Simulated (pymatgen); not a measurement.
# What a change of the lattice constants does to the lines of CoSbS

CoSbS in the cubic space group P2₁3; a = 5.810 Å (computed by DFT). Kinematic patterns for Co Kα radiation (1.7903 Å), computed for this cell and for copies with all axes scaled by +0.5 % and +2.0 %.

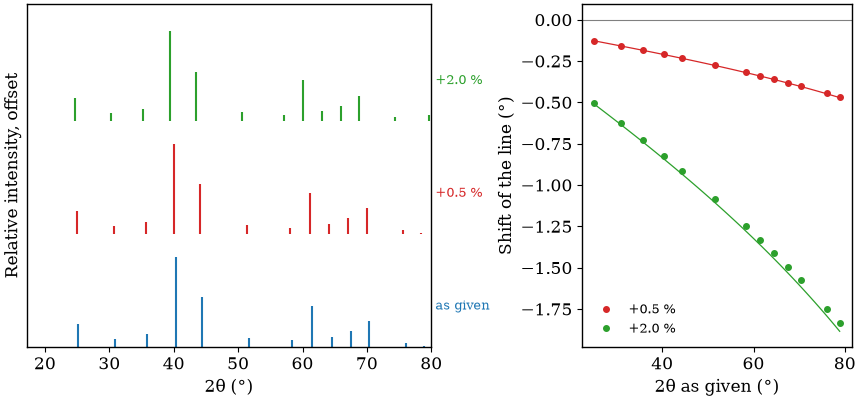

When every axis grows by 2.0 %, (110) at 25.17° moves by −0.50° and (322) at 78.87° by −1.84°. Differentiating Bragg's law gives Δ(2θ) = −2 tan θ · Δd/d (the curves on the right), so the same strain shifts lines at high angles most. That's why lattice constants are best taken from them. The structure is taken as given: this run doesn't tell whether it is the form that the compound takes at room conditions.

Measured cost of the runs behind these results (pymatgen, X-ray powder pattern, CoSbS): 3 runs, 1.3 to 1.4 s each, on 1 thread of Arm Neoverse V2, shared host.
